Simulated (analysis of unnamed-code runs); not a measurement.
# H_i in Al₂ZnS₄: formation energy and charge states

An H interstitial, placed at a bond centre next to S (H_i) in Al₂ZnS₄ (Fd3̄m), in a supercell of 56 atoms, by PBEsol. Formation energies are given with chemical potentials of the pure elements. The solid line is the lowest formation energy, dotted lines continue each charge state, and the slope is the charge.

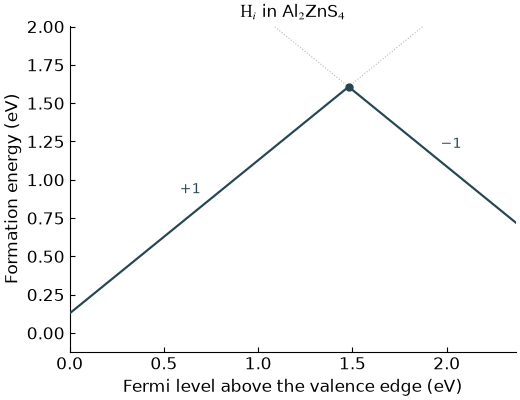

As the Fermi level rises through the gap, the lowest state goes +1 → −1. The transition level is ε(+1/−1) = 1.48 eV above the valence edge. 0 is never the lowest state: the defect goes from +1 straight to −1, which is called negative-U behaviour.

```
charge state  formation energy at the valence edge (eV)  at the conduction edge (eV)
          +1                                       0.13                         2.49
           0                                       2.06                         2.06
          −1                                       3.09                         0.72
```

Charge states from +1 to −1 were run. Only this site was run; in some charge states another one may be lower. Charged states carry corrections for the periodic images and the potential's zero, of up to 0.17 eV. PBEsol gives a gap of 2.37 eV, probably less than the measured one, and it can misplace deep levels by several tenths of an eV. H is taken from the pure element. If one of its compounds is more stable under these conditions, the defect costs more, by the same amount in every charge state. The host's structure is taken as given; whether Al₂ZnS₄ has it at room conditions isn't tested.

Values given without a source come from calculations.

Measured cost of this study's runs, whether or not they are used above (relaxation of atoms, Al16Zn8HS32, 57 atoms, k-mesh 1×1×1, cutoff 420 eV), all on 2 threads of Intel Xeon Platinum 8259CL at 2.50GHz (Skylake/Cascade Lake), shared host:

| level | charge | wall time |
| --- | --- | --- |
| PBEsol | -1 | 4.1 min |
| PBEsol | +1 | 2.5 min |
| PBEsol, spin-polarised | 0 | 12 min |
